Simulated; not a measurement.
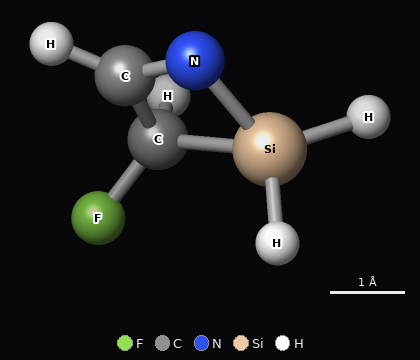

*The structure as given in the input (ball-and-stick view, seen at a tilt).*

# Single-point calculation, with input and output: C₂H₄FNSi

System: C₂H₄FNSi.
Method: RKS CAM-B3LYP-d4/def2-SVP.

The geometry comes from this level: PBE0-D4/def2-TZVP.

**Input file**
```yaml
crystal:
  periodic: [false, false, false]
  atoms:
    - {symbol: F, position_ang: [-1.526678, 1.076656, 0.840384]}
    - {symbol: C, position_ang: [-0.494542, 0.744920, -0.008217]}
    - {symbol: C, position_ang: [0.853252, 0.531405, 0.649724]}
    - {symbol: N, position_ang: [1.390832, -0.570751, 0.274793]}
    - {symbol: Si, position_ang: [-0.123171, -1.055242, -0.540103]}
    - {symbol: H, position_ang: [-0.437840, 1.501738, -0.798065]}
    - {symbol: H, position_ang: [1.331551, 1.239311, 1.337272]}
    - {symbol: H, position_ang: [-0.030524, -1.421991, -1.978175]}
    - {symbol: H, position_ang: [-0.874481, -2.092146, 0.205187]}
basis:
  gaussian: {orbitals: def2-SVP}
hamiltonian: {xc: {name: CAM-B3LYP}, dispersion: d4}
```

Run on 2 threads of AMD EPYC, 23 GiB of memory available, shared host.

Run as:
```bash
dft run in.yaml --threads 2 --pin off --events-out ev --progress --plain --max-ram 4352MiB
```

**What the program printed**
```
Functional definition: CAM-B3LYP
  name "CAM-B3LYP"
  cite "Yanai, Tew & Handy, Chem. Phys. Lett. 393, 51 (2004) doi:10.1016/j.cplett.2004.06.011"
  cite "Iikura, Tsuneda, Yanai & Hirao, J. Chem. Phys. 115, 3540 (2001) doi:10.1063/1.1383587"
  cite "Becke, Phys. Rev. A 38, 3098 (1988) doi:10.1103/PhysRevA.38.3098"
  cite "Lee, Yang & Parr, Phys. Rev. B 37, 785 (1988) doi:10.1103/PhysRevB.37.785"
  cite "Vosko, Wilk & Nusair, Can. J. Phys. 58, 1200 (1980) doi:10.1139/p80-159"
  parameter alpha = 0.19
  parameter beta = 0.46
  parameter omega = 0.33/bohr
  parameter ac = 0.81
  # Exact exchange under (alpha + beta erf(omega r))/r, Becke's under what is left of 1/r.
  exchange = (1 - alpha - beta)*b88_x + beta*b88_x_sr(omega) + alpha*exact_x + beta*exact_x_lr(omega)
  correlation = (1 - ac)*vwn5_c + ac*lyp_c
1064 factors; their error is unknown
284 factors; integrals over basis functions are off by at most 7.4e-6 eV
mean field evaluation 1: about -14208.5740 eV, gradient 4.2e1 eV
mean field evaluation 2: about -14207.3462 eV, gradient 4.8e1 eV
mean field evaluation 4: about -14212.2440 eV, gradient 2.4e0 eV
mean field evaluation 8: about -14212.2578 eV, gradient 1.7e-1 eV
mean field evaluation 16: about -14212.2681 eV, gradient 1.9e-4 eV
mean field -14212.26806327 eV, -522.2912179040 hartree, gradient 5.6e-5 eV, S^2 0.000000; 0 other end points of the search recorded, 0 dependent functions left out
reference -14212.26817118 eV, -522.2912218695 hartree; 23, 23 occupied and 71, 71 virtual orbitals, 1064 factors
Total energy: -14212.42352034 eV, -522.2969308459 hartree
```

**Key numbers**

```csv
quantity,value
outcome,converged
total energy,−14212.4235 eV
mean-field energy,−14212.2682 eV
dispersion energy,−0.1553 eV
SCF solution under orbital rotations,stable
wall time,1.3 s (CPU time 2.4 s)
peak memory,0.22 GiB
```
